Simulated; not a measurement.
# C3H8AlFO: a spread of methods and bases

How do the results and run time of C3H8AlFO respond when the settings are drawn wide?

Method: the settings change from run to run; program: unnamed code, Gaussian basis.

### 1 The geometry

The structure was relaxed beforehand with PBE0-D4 in a triple-zeta def2 set.

SMILES `CC(C)[O][AlH][F]`, 14 atoms, charge 0, spin multiplicity 1.

Atoms are counted from 1 here; the program's logs count them from 0.

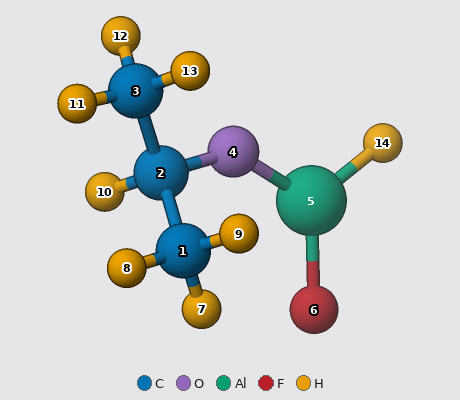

The geometry (carbon blue, oxygen purple, aluminium teal, fluorine red, hydrogen amber); atoms are numbered from 1 in the order of the file.

### 2 wPBEh/x2c-TZVPPall

Options: charge -1, multiplicity 2, atoms shaken by 0.15 Å, the search for lower states set to off.

in.yaml reads:

```yaml
crystal:
  periodic: [false, false, false]
  atoms:
    - {symbol: C, position_ang: [-0.456306, 0.352358, -1.108819]}
    - {symbol: C, position_ang: [-0.455885, -0.190873, 0.080662]}
    - {symbol: C, position_ang: [-0.503557, -1.367035, 0.235288]}
    - {symbol: O, position_ang: [0.373898, 0.028046, 1.075820]}
    - {symbol: Al, position_ang: [1.332116, 1.691479, 1.269312]}
    - {symbol: F, position_ang: [0.350610, 3.321633, 0.646062]}
    - {symbol: H, position_ang: [-0.567330, 1.507283, -1.230252]}
    - {symbol: H, position_ang: [-1.372138, -0.017135, -2.013173]}
    - {symbol: H, position_ang: [0.583532, 0.136542, -1.578949]}
    - {symbol: H, position_ang: [-1.367986, 0.147451, 0.536335]}
    - {symbol: H, position_ang: [-1.424224, -1.888423, -0.514064]}
    - {symbol: H, position_ang: [-0.638355, -2.225762, 1.307604]}
    - {symbol: H, position_ang: [0.547286, -2.376569, -0.184455]}
    - {symbol: H, position_ang: [2.413436, 1.826826, 2.510683]}
basis:
  gaussian: {orbitals: x2c-TZVPPall}
total_charge: -1
magnetization: {spin_polarized: true, initial_magnetization: 1}
hamiltonian: {xc: {name: wPBEh}}
scf: {lower_state_search: off}
output: {forces: true}
```

Started as:

```
> dft run in.yaml --threads 2 --pin off --events-out ev --progress --plain --max-ram 32768MiB --backend cuda --devices 0, --max-vram 18GiB
```

What it wrote, cut to the lines that bear on the results:

```text
Functional definition: wPBEh
  name "wPBEh"
  cite "Heyd, Scuseria & Ernzerhof, J. Chem. Phys. 118, 8207 (2003) doi:10.1063/1.1564060"
  cite "Krukau, Vydrov, Izmaylov & Scuseria, J. Chem. Phys. 125, 224106 (2006) doi:10.1063/1.2404663"
  cite "Heyd & Scuseria, J. Chem. Phys. 120, 7274 (2004) doi:10.1063/1.1668634"
  cite "Ernzerhof & Perdew, J. Chem. Phys. 109, 3313 (1998) doi:10.1063/1.476928"
  cite "Perdew, Burke & Ernzerhof, Phys. Rev. Lett. 77, 3865 (1996) doi:10.1103/PhysRevLett.77.3865"
  parent pbe
[...]
1605 factors; their error is unknown
137 factors; integrals over basis functions are off by at most 4.3e-7 eV
[...]
mean field -14605.88079799 eV, -536.7562191047 hartree, gradient 5.8e-6 eV, S^2 0.751665; 0 other end points of the search recorded, 0 dependent functions left out
[...]
reference -14605.88085271 eV, -536.7562211154 hartree; 29, 28 occupied and 280, 281 virtual orbitals, 1605 factors
Total energy: -14605.88085271 eV, -536.7562211154 hartree
Relativity: scalar
Atom 0 at    -0.456306     0.352358    -1.108819 Å, force     0.767541     5.388591   -12.883302 eV/Å
Atom 1 at    -0.455885    -0.190873     0.080662 Å, force    -2.614396    13.290088     5.488351 eV/Å
Atom 2 at    -0.503557    -1.367035     0.235288 Å, force    -3.585152   -30.608562    -0.247360 eV/Å
Atom 3 at     0.373898     0.028046     1.075820 Å, force     6.353698     5.976576     4.371737 eV/Å
Atom 4 at     1.332116     1.691479     1.269312 Å, force    -0.364114     0.648925    -2.327007 eV/Å
Atom 5 at     0.350610     3.321633     0.646062 Å, force     0.846630    -2.134686     1.333017 eV/Å
Atom 6 at    -0.567330     1.507283    -1.230252 Å, force     0.300363    -1.932532     0.882779 eV/Å
Atom 7 at    -1.372138    -0.017135    -2.013173 Å, force     2.716401     0.532797     3.100525 eV/Å
Atom 8 at     0.583532     0.136542    -1.578949 Å, force    -1.518862     0.280741     0.107435 eV/Å
Atom 9 at    -1.367986     0.147451     0.536335 Å, force    -2.152543     0.416375     0.220862 eV/Å
Atom 10 at    -1.424224    -1.888423    -0.514064 Å, force     2.124261     0.930048     1.780654 eV/Å
Atom 11 at    -0.638355    -2.225762     1.307604 Å, force     0.066673     3.798711    -2.652722 eV/Å
Atom 12 at     0.547286    -2.376569    -0.184455 Å, force    -2.116361     3.430847     0.493237 eV/Å
Atom 13 at     2.413436     1.826826     2.510683 Å, force    -0.824140    -0.017919     0.331795 eV/Å
Dipole moment:    -0.787061    -0.584995    -0.194132 e Å
Checks for a lower state left out: stability, starts, cluster_reference, orbital_swaps, neighbouring_geometries, increment
```

It took 8.5 s on 1 × H100 (card shared with other runs) with 2 threads of AMD EPYC 7R13, shared host; peak host memory 0.92 GiB.

Largest force 30.819 eV/Å, ⟨S²⟩ 0.752.

### 3 r2SCAN0/def2-TZVP

Set apart from the defaults: atoms shaken by 0.15 Å.

in.yaml reads:

```yaml
crystal:
  periodic: [false, false, false]
  atoms:
    - {symbol: C, position_ang: [-0.569852, 0.258247, -1.161878]}
    - {symbol: C, position_ang: [-0.489203, -0.202978, -0.033197]}
    - {symbol: C, position_ang: [-0.541459, -1.986095, 0.067319]}
    - {symbol: O, position_ang: [0.327804, 0.559825, 0.991169]}
    - {symbol: Al, position_ang: [1.500410, 1.830813, 1.307653]}
    - {symbol: F, position_ang: [0.843803, 3.061952, 0.583132]}
    - {symbol: H, position_ang: [-0.237332, 1.371684, -1.078962]}
    - {symbol: H, position_ang: [-1.045137, -0.084737, -1.794176]}
    - {symbol: H, position_ang: [0.966024, 0.103988, -1.910352]}
    - {symbol: H, position_ang: [-1.482855, 0.291405, 0.364032]}
    - {symbol: H, position_ang: [-1.288848, -2.066786, -0.550267]}
    - {symbol: H, position_ang: [-0.642318, -1.974866, 1.066734]}
    - {symbol: H, position_ang: [0.691545, -2.037246, -0.461296]}
    - {symbol: H, position_ang: [2.424334, 1.620144, 2.572120]}
basis:
  gaussian: {orbitals: def2-TZVP}
hamiltonian: {xc: {name: r2SCAN0}}
output: {forces: true}
```

Started as:

```
> dft run in.yaml --threads 2 --pin off --events-out ev --progress --plain --max-ram 32768MiB --backend cpu
```

What it wrote, cut to the lines that bear on the results:

```text
Functional definition: r2SCAN0
  name "r2SCAN0"
  cite "Bursch, Neugebauer, Ehlert & Grimme, J. Chem. Phys. 156, 134105 (2022) doi:10.1063/5.0086040"
  cite "Furness, Kaplan, Ning, Perdew & Sun, J. Phys. Chem. Lett. 11, 8208 (2020) doi:10.1021/acs.jpclett.0c02405"
  cite "Furness, Kaplan, Ning, Perdew & Sun, J. Phys. Chem. Lett. 11, 9248 (2020) doi:10.1021/acs.jpclett.0c03077"
  parent r2scan
[...]
1478 factors; their error is unknown
[...]
mean field -14594.04560141 eV, -536.3212836523 hartree, gradient 4.4e-5 eV, S^2 0.000000; 0 other end points of the search recorded, 0 dependent functions left out
[...]
reference -14594.04561436 eV, -536.3212841285 hartree; 28, 28 occupied and 212, 212 virtual orbitals, 1478 factors
Total energy: -14594.04561436 eV, -536.3212841285 hartree
Atom 0 at    -0.569852     0.258247    -1.161878 Å, force    13.820174    13.858151    -3.356660 eV/Å
[...]
Atom 4 at     1.500410     1.830813     1.307653 Å, force    -1.553962    -3.823694     0.886996 eV/Å
Atom 5 at     0.843803     3.061952     0.583132 Å, force    -0.157705     2.635440    -1.072396 eV/Å
Atom 6 at    -0.237332     1.371684    -1.078962 Å, force    -1.804254    -1.690497    -1.074374 eV/Å
Atom 7 at    -1.045137    -0.084737    -1.794176 Å, force    -8.689963    -5.416685   -11.139104 eV/Å
Atom 8 at     0.966024     0.103988    -1.910352 Å, force    -2.570926    -0.241784     1.209990 eV/Å
Atom 9 at    -1.482855     0.291405     0.364032 Å, force     0.470907    -1.862280    -0.056910 eV/Å
Atom 10 at    -1.288848    -2.066786    -0.550267 Å, force    -3.930228    -1.597536    -3.200313 eV/Å
Atom 11 at    -0.642318    -1.974866     1.066734 Å, force    -0.229239    -1.442751     3.283062 eV/Å
Atom 12 at     0.691545    -2.037246    -0.461296 Å, force    -4.251072    -0.712801     1.909149 eV/Å
Atom 13 at     2.424334     1.620144     2.572120 Å, force     0.100205     0.343316    -0.479699 eV/Å
Dipole moment:    -0.010928    -0.021184     0.067700 e Å
```

Run time: 10 s. Hardware: 2 threads of AMD EPYC 7R13, shared host; peak memory 0.76 GiB.

Largest force 19.857 eV/Å, dipole 0.34 D.

### 4 r2SCAN0/6-31G

Options: multiplicity 3, atoms shaken by 0.03 Å, relativity set to scalar.

in.yaml reads:

```yaml
crystal:
  periodic: [false, false, false]
  atoms:
    - {symbol: C, position_ang: [-0.246838, 0.163072, -1.342272]}
    - {symbol: C, position_ang: [-0.497608, -0.252106, 0.083917]}
    - {symbol: C, position_ang: [-0.396917, -1.764016, 0.133361]}
    - {symbol: O, position_ang: [0.441655, 0.291457, 0.932343]}
    - {symbol: Al, position_ang: [1.268675, 1.719651, 1.312915]}
    - {symbol: F, position_ang: [0.865051, 3.125932, 0.489713]}
    - {symbol: H, position_ang: [-0.400922, 1.311192, -1.314285]}
    - {symbol: H, position_ang: [-1.108945, -0.090275, -1.946823]}
    - {symbol: H, position_ang: [0.655807, -0.030225, -1.698612]}
    - {symbol: H, position_ang: [-1.496120, 0.035094, 0.447300]}
    - {symbol: H, position_ang: [-1.246946, -2.214061, -0.447460]}
    - {symbol: H, position_ang: [-0.572444, -2.137618, 1.213535]}
    - {symbol: H, position_ang: [0.528318, -2.107007, -0.244460]}
    - {symbol: H, position_ang: [2.341644, 1.738128, 2.348025]}
basis:
  gaussian: {orbitals: 6-31G}
magnetization: {spin_polarized: true, initial_magnetization: 2}
hamiltonian: {xc: {name: r2SCAN0}, pseudopotentials: {relativity: scalar}}
output: {forces: true}
```

The command is unchanged.

What it wrote, cut to the lines that bear on the results:

```text
Functional definition: r2SCAN0
  name "r2SCAN0"
  cite "Bursch, Neugebauer, Ehlert & Grimme, J. Chem. Phys. 156, 134105 (2022) doi:10.1063/5.0086040"
  cite "Furness, Kaplan, Ning, Perdew & Sun, J. Phys. Chem. Lett. 11, 8208 (2020) doi:10.1021/acs.jpclett.0c02405"
  cite "Furness, Kaplan, Ning, Perdew & Sun, J. Phys. Chem. Lett. 11, 9248 (2020) doi:10.1021/acs.jpclett.0c03077"
  parent r2scan
[...]
929 factors; integrals over basis functions are off by at most 1.7e-4 eV
[...]
mean field -14605.21052611 eV, -536.7315870672 hartree, gradient 2.7e-7 eV, S^2 2.013628; 6 other end points of the search recorded, 0 dependent functions left out
[...]
reference -14605.21054100 eV, -536.7315876146 hartree; 29, 27 occupied and 45, 47 virtual orbitals, 929 factors
Total energy: -14605.21054100 eV, -536.7315876146 hartree
Relativity: scalar
[...]
Atom 4 at     1.268675     1.719651     1.312915 Å, force     2.313100     3.685013     1.755028 eV/Å
Atom 5 at     0.865051     3.125932     0.489713 Å, force    -0.720414     0.911092    -1.198482 eV/Å
Atom 6 at    -0.400922     1.311192    -1.314285 Å, force     0.820228    -1.398332    -0.368098 eV/Å
Atom 7 at    -1.108945    -0.090275    -1.946823 Å, force     0.291719    -0.822813    -0.363016 eV/Å
Atom 8 at     0.655807    -0.030225    -1.698612 Å, force     3.955446    -1.329338    -1.623005 eV/Å
Atom 9 at    -1.496120     0.035094     0.447300 Å, force    -0.058471     0.558928     0.266737 eV/Å
Atom 10 at    -1.246946    -2.214061    -0.447460 Å, force     0.931265     0.490539     0.317836 eV/Å
Atom 11 at    -0.572444    -2.137618     1.213535 Å, force     0.622313     0.497844    -1.703363 eV/Å
Atom 12 at     0.528318    -2.107007    -0.244460 Å, force     1.031883    -0.351643    -0.338805 eV/Å
Atom 13 at     2.341644     1.738128     2.348025 Å, force     1.026659    -0.383399     0.875285 eV/Å
Dipole moment:    -0.878536    -1.442332    -0.683920 e Å
```

It took 27 s on 2 threads of AMD EPYC 7R13, shared host.

Largest force 8.059 eV/Å, dipole 8.75 D, ⟨S²⟩ 2.014.

### 5 r2SCAN/STO-3G

Set apart from the defaults: a grid of angular degree 47, rVV10 dispersion.

in.yaml reads:

```yaml
crystal:
  periodic: [false, false, false]
  atoms:
    - {symbol: C, position_ang: [-0.331760, 0.274749, -1.316952]}
    - {symbol: C, position_ang: [-0.516936, -0.250748, 0.093720]}
    - {symbol: C, position_ang: [-0.444169, -1.762496, 0.153972]}
    - {symbol: O, position_ang: [0.458413, 0.280112, 0.962570]}
    - {symbol: Al, position_ang: [1.240597, 1.716064, 1.300827]}
    - {symbol: F, position_ang: [0.844860, 3.105452, 0.502885]}
    - {symbol: H, position_ang: [-0.387646, 1.365760, -1.338292]}
    - {symbol: H, position_ang: [-1.103708, -0.118658, -1.982606]}
    - {symbol: H, position_ang: [0.642793, -0.032635, -1.708074]}
    - {symbol: H, position_ang: [-1.504782, 0.065588, 0.456759]}
    - {symbol: H, position_ang: [-1.225515, -2.213309, -0.462456]}
    - {symbol: H, position_ang: [-0.568051, -2.109768, 1.181048]}
    - {symbol: H, position_ang: [0.527051, -2.108009, -0.209986]}
    - {symbol: H, position_ang: [2.355853, 1.758695, 2.395584]}
basis:
  gaussian: {orbitals: STO-3G, final_grid: {core_spheres: 20, valence_spheres: 16, degree: 47}}
hamiltonian: {xc: {name: r2SCAN}, dispersion: rvv10}
output: {forces: true}
```

The command is unchanged.

What it wrote, cut to the lines that bear on the results:

```text
Functional definition: r2SCAN+rVV10
  name "r2SCAN+rVV10"
  cite "Furness, Kaplan, Ning, Perdew & Sun, J. Phys. Chem. Lett. 11, 8208 (2020) doi:10.1021/acs.jpclett.0c02405"
  cite "Furness, Kaplan, Ning, Perdew & Sun, J. Phys. Chem. Lett. 11, 9248 (2020) doi:10.1021/acs.jpclett.0c03077"
  cite "Vydrov & Van Voorhis, J. Chem. Phys. 133, 244103 (2010) doi:10.1063/1.3521275"
  cite "Sabatini, Gorni & de Gironcoli, Phys. Rev. B 87, 041108(R) (2013) doi:10.1103/PhysRevB.87.041108"
  cite "Ning et al., Phys. Rev. B 106, 075422 (2022) doi:10.1103/PhysRevB.106.075422"
  parent "r2scan"
[...]
568 factors; integrals over basis functions are off by at most 3.5e-5 eV
[...]
mean field -14412.26029313 eV, -529.6407967917 hartree, gradient 4.2e-5 eV, S^2 0.000000; 0 other end points of the search recorded, 0 dependent functions left out
[...]
Atom 4 at     1.240597     1.716064     1.300827 Å, force     0.369791     0.565266     0.161411 eV/Å
Atom 5 at     0.844860     3.105452     0.502885 Å, force     0.047185    -0.663334     0.220613 eV/Å
Atom 6 at    -0.387646     1.365760    -1.338292 Å, force    -0.001928     0.309080     0.044442 eV/Å
Atom 7 at    -1.103708    -0.118658    -1.982606 Å, force    -0.183741    -0.076724    -0.235146 eV/Å
Atom 8 at     0.642793    -0.032635    -1.708074 Å, force     0.194453    -0.038923    -0.086177 eV/Å
Atom 9 at    -1.504782     0.065588     0.456759 Å, force    -1.020800     0.074627     0.017369 eV/Å
Atom 10 at    -1.225515    -2.213309    -0.462456 Å, force    -0.197778    -0.130222    -0.156053 eV/Å
Atom 11 at    -0.568051    -2.109768     1.181048 Å, force    -0.038674    -0.071983     0.288362 eV/Å
Atom 12 at     0.527051    -2.108009    -0.209986 Å, force     0.202867    -0.094726    -0.079691 eV/Å
Atom 13 at     2.355853     1.758695     2.395584 Å, force    -1.074122    -0.262086    -0.974189 eV/Å
Dipole moment:    -0.085344    -0.056622    -0.090087 e Å
```

It took 3.3 s on 2 threads of AMD EPYC 7R13, shared host.

Largest force 2.180 eV/Å, dipole 0.66 D.

### 6 wPBEh/def2-mTZVP

Set apart from the defaults: a grid of angular degree 11.

in.yaml: that of step 5 with these lines changed.

```diff
@@ -18,4 +18,4 @@
 basis:
-  gaussian: {orbitals: STO-3G, final_grid: {core_spheres: 20, valence_spheres: 16, degree: 47}}
-hamiltonian: {xc: {name: r2SCAN}, dispersion: rvv10}
+  gaussian: {orbitals: def2-mTZVP, final_grid: {core_spheres: 5, valence_spheres: 4, degree: 11}}
+hamiltonian: {xc: {name: wPBEh}}
 output: {forces: true}
```

Same command.

What it wrote, cut to the lines that bear on the results:

```text
Functional definition: wPBEh
  name "wPBEh"
  cite "Heyd, Scuseria & Ernzerhof, J. Chem. Phys. 118, 8207 (2003) doi:10.1063/1.1564060"
  cite "Krukau, Vydrov, Izmaylov & Scuseria, J. Chem. Phys. 125, 224106 (2006) doi:10.1063/1.2404663"
  cite "Heyd & Scuseria, J. Chem. Phys. 120, 7274 (2004) doi:10.1063/1.1668634"
  cite "Ernzerhof & Perdew, J. Chem. Phys. 109, 3313 (1998) doi:10.1063/1.476928"
  cite "Perdew, Burke & Ernzerhof, Phys. Rev. Lett. 77, 3865 (1996) doi:10.1103/PhysRevLett.77.3865"
  parent pbe
[...]
1367 factors; integrals over basis functions are off by at most 1.1e-3 eV
153 factors; integrals over basis functions are off by at most 2.6e-7 eV
[...]
mean field -14597.92312723 eV, -536.4637800982 hartree, gradient 2.4e-5 eV, S^2 0.000000; 0 other end points of the search recorded, 0 dependent functions left out
[...]
Atom 4 at     1.240597     1.716064     1.300827 Å, force     0.103678     0.034205     0.140208 eV/Å
Atom 5 at     0.844860     3.105452     0.502885 Å, force    -0.014846     0.174702    -0.097333 eV/Å
Atom 6 at    -0.387646     1.365760    -1.338292 Å, force     0.041642     0.028277    -0.093321 eV/Å
Atom 7 at    -1.103708    -0.118658    -1.982606 Å, force     0.064861    -0.075224    -0.066568 eV/Å
Atom 8 at     0.642793    -0.032635    -1.708074 Å, force     0.012465     0.020994    -0.103890 eV/Å
Atom 9 at    -1.504782     0.065588     0.456759 Å, force    -0.039710    -0.018993     0.068047 eV/Å
Atom 10 at    -1.225515    -2.213309    -0.462456 Å, force    -0.026464    -0.020606     0.015937 eV/Å
Atom 11 at    -0.568051    -2.109768     1.181048 Å, force    -0.021684    -0.095067     0.043088 eV/Å
Atom 12 at     0.527051    -2.108009    -0.209986 Å, force     0.017824    -0.054964     0.001527 eV/Å
Atom 13 at     2.355853     1.758695     2.395584 Å, force     0.016351    -0.002862     0.021581 eV/Å
Dipole moment:    -0.114803    -0.276420    -0.045660 e Å
```

Run time: 3.2 s. Hardware: 2 threads of AMD EPYC 7R13, shared host.

Largest force 0.343 eV/Å, dipole 1.45 D.

### 7 revPBE0/def2-SVP

Options: D4 dispersion.

in.yaml: that of step 6 with these lines changed.

```diff
@@ -18,4 +18,4 @@
 basis:
-  gaussian: {orbitals: def2-mTZVP, final_grid: {core_spheres: 5, valence_spheres: 4, degree: 11}}
-hamiltonian: {xc: {name: wPBEh}}
+  gaussian: {orbitals: def2-SVP}
+hamiltonian: {xc: {name: revPBE0}, dispersion: d4}
 output: {forces: true}
```

The command is unchanged.

What it wrote, cut to the lines that bear on the results:

```text
Functional definition: revPBE0
  name "revPBE0"
  cite "Zhang & Yang, Phys. Rev. Lett. 80, 890 (1998) doi:10.1103/PhysRevLett.80.890"
  cite "Adamo & Barone, J. Chem. Phys. 110, 6158 (1999) doi:10.1063/1.478522"
  cite "Perdew, Burke & Ernzerhof, Phys. Rev. Lett. 77, 3865 (1996) doi:10.1103/PhysRevLett.77.3865"
[...]
1266 factors; integrals over basis functions are off by at most 1.4e-3 eV
[...]
mean field -14592.46332563 eV, -536.2631360899 hartree, gradient 5.9e-5 eV, S^2 0.000000; 0 other end points of the search recorded, 0 dependent functions left out
[...]
reference -14592.46336736 eV, -536.2631376237 hartree; 28, 28 occupied and 100, 100 virtual orbitals, 1266 factors
Total energy: -14593.09424180 eV, -536.2863218317 hartree
Atom 0 at    -0.331760     0.274749    -1.316952 Å, force    -0.043469    -0.010988     0.093567 eV/Å
[...]
Atom 4 at     1.240597     1.716064     1.300827 Å, force     0.413457    -0.035285     0.425925 eV/Å
Atom 5 at     0.844860     3.105452     0.502885 Å, force    -0.172287     0.518305    -0.323515 eV/Å
Atom 6 at    -0.387646     1.365760    -1.338292 Å, force    -0.007761     0.280959    -0.017139 eV/Å
Atom 7 at    -1.103708    -0.118658    -1.982606 Å, force    -0.189584    -0.088073    -0.188753 eV/Å
Atom 8 at     0.642793    -0.032635    -1.708074 Å, force     0.249713    -0.066391    -0.104935 eV/Å
Atom 9 at    -1.504782     0.065588     0.456759 Å, force    -0.265085     0.077615     0.079768 eV/Å
Atom 10 at    -1.225515    -2.213309    -0.462456 Å, force    -0.197396    -0.136536    -0.152245 eV/Å
Atom 11 at    -0.568051    -2.109768     1.181048 Å, force    -0.023994    -0.093248     0.275472 eV/Å
Atom 12 at     0.527051    -2.108009    -0.209986 Å, force     0.250492    -0.090837    -0.080012 eV/Å
Atom 13 at     2.355853     1.758695     2.395584 Å, force     0.058321    -0.006046     0.051057 eV/Å
Dipole moment:    -0.123302    -0.242205    -0.072412 e Å
```

It took 3.1 s on 2 threads of AMD EPYC 7R13, shared host.

Largest force 0.635 eV/Å, dipole 1.35 D.

### 8 wPBEh/6-31++G**

in.yaml: that of step 7 with these lines changed.

```diff
@@ -18,4 +18,3 @@
 basis:
-  gaussian: {orbitals: def2-SVP}
-hamiltonian: {xc: {name: revPBE0}, dispersion: d4}
-output: {forces: true}
+  gaussian: {orbitals: "6-31++G**"}
+hamiltonian: {xc: {name: wPBEh}}
```

Launched as before.

What it wrote, cut to the lines that bear on the results:

```text
Functional definition: wPBEh
  name "wPBEh"
  cite "Heyd, Scuseria & Ernzerhof, J. Chem. Phys. 118, 8207 (2003) doi:10.1063/1.1564060"
  cite "Krukau, Vydrov, Izmaylov & Scuseria, J. Chem. Phys. 125, 224106 (2006) doi:10.1063/1.2404663"
  cite "Heyd & Scuseria, J. Chem. Phys. 120, 7274 (2004) doi:10.1063/1.1668634"
  cite "Ernzerhof & Perdew, J. Chem. Phys. 109, 3313 (1998) doi:10.1063/1.476928"
  cite "Perdew, Burke & Ernzerhof, Phys. Rev. Lett. 77, 3865 (1996) doi:10.1103/PhysRevLett.77.3865"
  parent pbe
[...]
1675 factors; their error is unknown
162 factors; integrals over basis functions are off by at most 4.7e-7 eV
[...]
mean field -14595.16830358 eV, -536.3625421962 hartree, gradient 3.2e-5 eV, S^2 0.000000; 0 other end points of the search recorded, 0 dependent functions left out
reference -14595.16840814 eV, -536.3625460386 hartree; 28, 28 occupied and 138, 138 virtual orbitals, 1675 factors
Total energy: -14595.16840814 eV, -536.3625460386 hartree
```

Wall time 3.8 s (2 threads of AMD EPYC 7R13, shared host).

[end of part 1 of 2]
